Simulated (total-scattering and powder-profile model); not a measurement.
# Thermal motion in the pair distribution function of FeBO₃

FeBO₃ (space group R3̄c, No. 167), with a = 4.626 Å and c = 14.493 Å. G(r) was computed for X-rays from the same positions with three strengths of thermal motion, and cut at Q = 27 Å⁻¹.

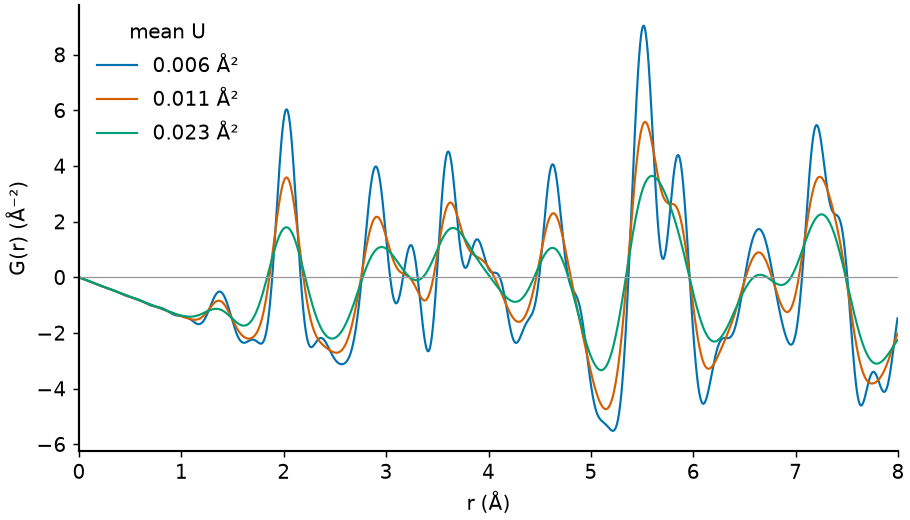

The highest peak shown, at 5.51 Å, sinks from 9.0 to 3.6 Å⁻² as the mean square displacement of the atoms (along one direction) goes from 0.006 to 0.023 Å². A pair's distance spreads by the displacements of both atoms, so its peak has the variance Uᵢ + Uⱼ; the number of pairs, and with it the area, stays. The model lets near neighbours move partly together, which keeps the first peaks sharper than the far ones.
